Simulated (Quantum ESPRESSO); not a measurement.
Consider KF (Carobbiite), space group Fm-3m.

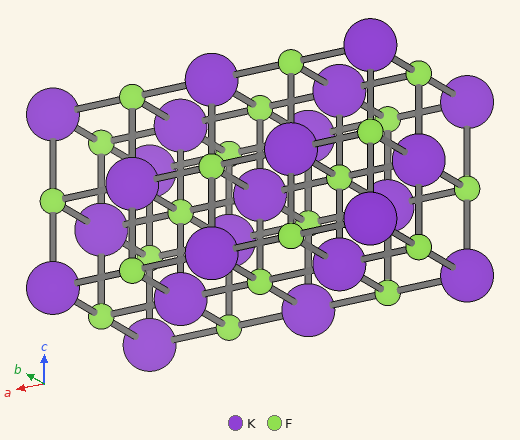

The structure (potassium purple, fluorine green). 2×1×1 conventional cells are drawn. Some periodic images of atoms are drawn too.

It takes space group Fm-3m (No. 225, cubic). The conventional cell has a = 5.158 Å, b = 5.158 Å, c = 5.158 Å, α = 90.00°, β = 90.00°, γ = 90.00°. Nearest to K lie 6 F at 2.58 Å. Nearest to F lie 6 K at 2.58 Å. Farther neighbours and most contacts between anions are not listed.

```xyz
2
Lattice="-2.5792 0.0000 2.5792 0.0000 2.5792 2.5792 -2.5792 2.5792 0.0000" Properties=species:S:1:pos:R:3 pbc="T T T"
K     0.0000    0.0000    0.0000
F    -2.5792    2.5792    2.5792
```

Method: DFT LDA, scalar-relativistic, plane waves, PseudoDojo norm-conserving pseudopotentials (Quantum ESPRESSO 7.5). Settings: cutoff 84 Ry, 8×8×8 k-mesh, fixed occupations, acoustic sum rule “simple”.

Degenerate modes summed, no LO-TO term.

Question: Predict the infrared spectrum.

2 atoms give 3 optical modes at Γ; symmetry groups them and decides which can show, and 1 distinct line is stronger than 1 % of the strongest. The crystal has an inversion centre, so only odd (u) modes absorb infrared light. The strongest infrared line lies at 211 cm⁻¹ (T1u).

Infrared lines, with heights relative to the strongest:

| position (cm⁻¹) | lines merged | label | IR intensity, relative |
| --- | --- | --- | --- |
| 211 | 3 | T1u | 100 |

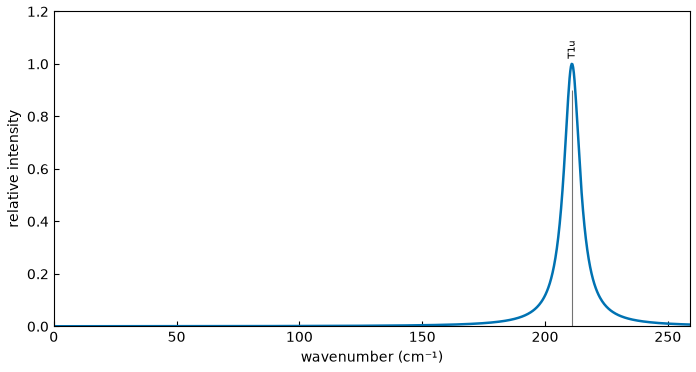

The infrared spectrum, broadened with Lorentzians of width 8 cm⁻¹; bars mark the lines.

Measured cost of this study's runs, whether or not they are used above (LDA, KF, 2 atoms, k-mesh 8×8×8, cutoff 84 Ry), on shared hosts:

| program | run | q-mesh | hardware | wall time |
| --- | --- | --- | --- | --- |
| Quantum ESPRESSO's pw.x | SCF | – | 4 MPI ranks of Arm Neoverse V2 | 6.4 s |
| Quantum ESPRESSO's ph.x | phonons by linear response | 4×4×4 | 4 MPI ranks of Arm Neoverse V2 | 40 min |
| Quantum ESPRESSO's dynmat.x | zone-centre modes, IR and Raman | – | 1 thread of Arm Neoverse V2 | 0.47 s |

Each time is that of one step. Some steps read the files of earlier runs, which need not all be listed here.

[Host names and launcher messages were left out of these logs when they were recorded.]

[Logs are printed without paths, hosts, clocks, repeated set-up lines and the standing remarks that a program may print on its own settings, such as how far it seeks lower states.]

[Hosts, paths, dates, database ids (printed as entryN), source tags and the programs' standing remarks are cut or masked in the printed files.]
